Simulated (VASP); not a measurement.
**A VASP study of MgW (LDA): structure first, properties next**

What structure does MgW take at this level, and what are its properties? The steps: full relaxation (LDA), second relaxation, density, ELF and potential (LDA), band structure (LDA), total and projected DOS (LDA), core levels (LDA), electric field gradients (LDA) and band structure (LDA + SOC). The cell is invented: it takes the structure of a Materials Project entry for MgZr (space group 187 there), with some of its atoms replaced by other elements, volume scaled by an estimate. It may not be a known or stable phase. Left out of this account: 1 further run (elastic: elastic constants of a metal on too coarse a mesh).

Program: VASP 6.6.1. Level of theory: LDA; plane waves and PAW (W, Mg), in the first sound run; inputs show where later runs differ. Results are calculated unless marked as measured.

### 1. Starting point

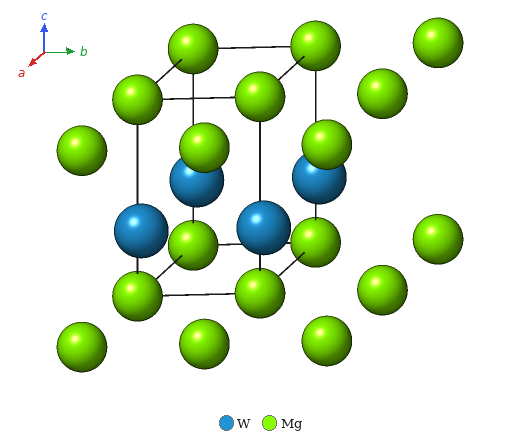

The cell as given, from a free direction (tungsten blue, magnesium green). 2×2×1 cells are drawn. Some periodic images of atoms are drawn too.

As a file:

```cif
data_structure
_symmetry_space_group_name_H-M 'P-6m2'
_symmetry_Int_Tables_number 187
_cell_length_a 2.9211
_cell_length_b 2.9211
_cell_length_c 5.2840
_cell_angle_alpha 90.000
_cell_angle_beta 90.000
_cell_angle_gamma 120.000
_cell_volume 39.05
loop_
_atom_site_label
_atom_site_type_symbol
_atom_site_symmetry_multiplicity
_atom_site_Wyckoff_symbol
_atom_site_fract_x
_atom_site_fract_y
_atom_site_fract_z
_atom_site_occupancy
W1 W 1 f 0.66667 0.33333 0.50000 1
Mg1 Mg 1 a 0.00000 0.00000 0.00000 1
```

### 2. Full relaxation (LDA)

Properties are meant for the cell that this level of theory prefers, so cell and atoms are relaxed first (ISIF = 3) until forces and stress are small; EDIFFG sets the threshold. LDA, the lowest rung, knows the local density alone.

Contents of INCAR:

```
SYSTEM = MgW
PREC = Accurate
ENCUT = 400
EDIFF = 1E-06
NELM = 100
ISMEAR = -1
SIGMA = 0.05
LREAL = .FALSE.
ALGO = Normal
GGA = CA
LORBIT = 11
LWAVE = .FALSE.
LCHARG = .FALSE.
IBRION = 2
NSW = 60
ISIF = 3
EDIFFG = -0.01
```

Contents of POSCAR:

```
MgW
1.0
    2.9210970000      0.0000000000      0.0000000000
   -1.4605480000      2.5297440000      0.0000000000
    0.0000000000      0.0000000000      5.2839620000
W Mg
1 1
Direct
    0.6666666700      0.3333333300      0.5000000000
    0.0000000000      0.0000000000      0.0000000000
```

Contents of KPOINTS:

```
Automatic mesh
0
Gamma
10 10 5
0 0 0
```

Potentials, in the order of the species: W and Mg (LDA family, release 64).

On the command line:

```console
> mpirun -np 1 vasp_std
```

Planned after this: second relaxation; density, ELF and potential (LDA); band structure (LDA); total and projected DOS (LDA); core levels (LDA); electric field gradients (LDA); band structure (LDA + SOC).

**Question.** What will these runs give for the relaxed volume?

With LDA, MgW relaxes to 16.26 Å³/atom in space group P-6m2 (held by the symmetry of the run) and comes out as a metal. Band structure (LDA): Of the bands kept, 2 cross the Fermi level on this path. Band structure (LDA + SOC): Of the bands kept, 4 cross the Fermi level on this path (spinor bands, one electron each).

- relaxed volume: 16.26 Å³/atom
- relaxed conventional cell a, b, c: 2.790, 2.790, 4.825 Å; angles 90.0, 90.0, 120.0°
- band gap: none, a metal
- shallowest level of the frozen cores: W1 4f, 28.2 eV deep
- largest field gradient Vzz: 353.57 V/Å² on W1
- band gap (LDA + SOC): none, a metal

LASPH was switched on together with spin-orbit coupling, so shifts put down to the coupling hold both changes. The k-sampling is coarse for a metal, so the Fermi level, pressures and the shape of the cell carry errors. No search among competing phases was made. All values are for a static lattice at zero temperature.

Wall times in the study that this comes from, which may hold more runs than are used here (VASP, MgW, 2 atoms, cutoff 400 eV), all on 1 MPI rank of AMD EPYC 7R43 (Zen 3), shared host:

| run | level | k-mesh | runs | wall time |
| --- | --- | --- | --- | --- |
| cell relaxation | LDA | 10×10×5 | 1 | 1.7 min |
| cell relaxation | LDA | 11×11×6 | 1 | 48 s |
| SCF | LDA | 11×11×6 | 2 | 24 to 25 s each |
| SCF and bands | LDA | 11×11×6 | 1 | 42 s |
| SCF and DOS | LDA | 16×16×8 | 1 | 53 s |
| SCF and field gradients | LDA | 11×11×6 | 1 | 18 s |
| SCF and bands | LDA, spin-orbit | 9×9×5 | 1 | 3 min |

[Lines on the potential files, build, host, timing and source positions are cut from VASP's logs without a mark.]

[Logs are printed without paths, hosts, clocks, repeated set-up lines and the standing remarks that a program may print on its own settings, such as how far it seeks lower states.]

[Hosts, paths, dates, database ids (printed as entryN), source tags and the programs' standing remarks are cut or masked in the printed files.]

[A measured line is paired with the nearest computed mode of its activity, which favours agreement.]

[In band tables of VASP the shares of atoms and orbitals are scaled to a sum of 1 inside the atoms' spheres.]
